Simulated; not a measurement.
# Formation energy of V_O(1) in SnP₂O₇

An O vacancy (V_O(1)) in SnP₂O₇ (P1̄), in a supercell of 80 atoms. The energies are r²SCAN results of an electronic-structure code, at geometries from PBEsol. The number in brackets tells inequivalent sites apart, in the order of the run's input. Formation energies are given with chemical potentials of the pure elements. For O this is the O-rich limit, where the defect costs the most; other conditions shift all charge states alike. The solid line is the lowest formation energy, dotted lines continue each charge state, and the slope is the charge.

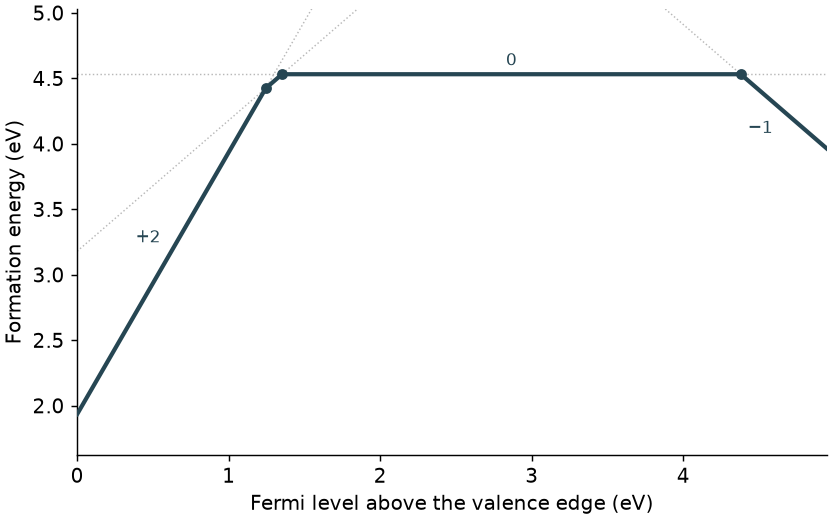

**Which charge state is the lowest with the Fermi level 2.0 eV above the valence edge, and what does the defect cost there?** 0, at 4.53 eV.

**Where is the level ε(+2/+1)?** 1.24 eV above the valence edge, which is 3.70 eV below the conduction edge.

**Does it act as a donor or an acceptor when the Fermi level is in the middle of the gap?** Neither: it is neutral there.

Charge states from +2 to −1 were run. Charged states carry corrections for the periodic images and the potential's zero, of up to 0.79 eV. The gap is 4.95 eV in r²SCAN, as a rule still less than the measured one. Whether SnP₂O₇ takes this structure at room conditions isn't tested here.

Unless a measurement is named, the values are calculated.

Wall times in the study that this comes from, which may hold more runs than are used here, all on 4 threads of Arm Neoverse V2, shared host:

| run | level | formula | atoms | charge | k-mesh | cutoff | wall time |
| --- | --- | --- | --- | --- | --- | --- | --- |
| SCF and fields at the nuclei | r2SCAN, spin-polarised | Sn8P16O55 | 79 | -1 | 1×1×1 | 500 eV | 2.7 min |
| SCF | r2SCAN | Sn8P16O55 | 79 | 0 | 1×1×1 | 500 eV | 62 s |
| SCF and fields at the nuclei | r2SCAN, spin-polarised | Sn8P16O55 | 79 | +1 | 1×1×1 | 500 eV | 2.5 min |
| SCF | r2SCAN | Sn8P16O55 | 79 | +2 | 1×1×1 | 500 eV | 70 s |
| SCF | r2SCAN | SnP2O7 | 80 | 0 | 1×1×1 | 500 eV | 41 s |
| SCF and bands | r2SCAN | SnP2O7 | 20 | 0 | 6×5×4 | 500 eV | 3.8 min |
| place-levels (post-processing) | r2SCAN | Sn8P16O55 | 79 | 0 | – | – | 0.28 s |

Each time is that of one step. Some steps read the files of earlier runs, which need not all be listed here.
